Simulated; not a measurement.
# The crystal structure of NbN

NbN (space group Fm3̄m, No. 225), with a = 4.421 Å. The picture shows the structure after relaxing cell and atoms with PBE.

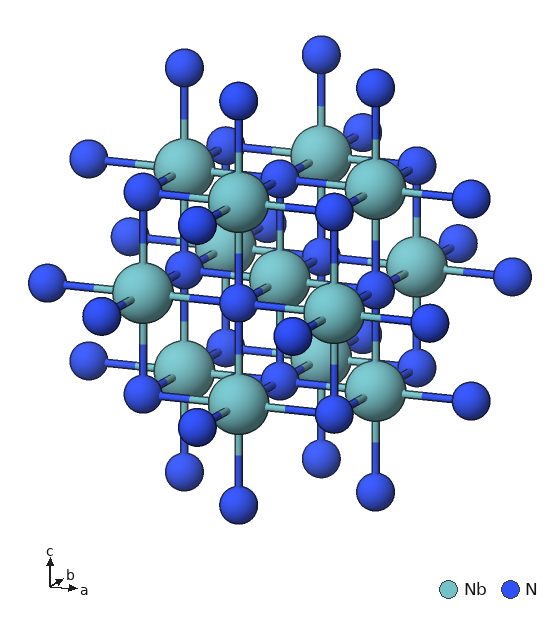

Atoms beyond the cell are drawn where they complete the neighbours of those inside.

Around each Nb lie six N, at the corners of a regular octahedron, 2.21 Å away. The NbN₆ octahedra share edges and corners with one another. Each N is bound to six Nb. The bonds link all atoms into one three-dimensional net.

With 4 formula units in a cell of 86.4 Å³ the density is 8.22 g/cm³.

The run (cell relaxation, PBE, NbN, 2 atoms, k-mesh 20×20×20, cutoff 420 eV) took 5.5 s on 4 threads of Arm Neoverse V1, shared host.
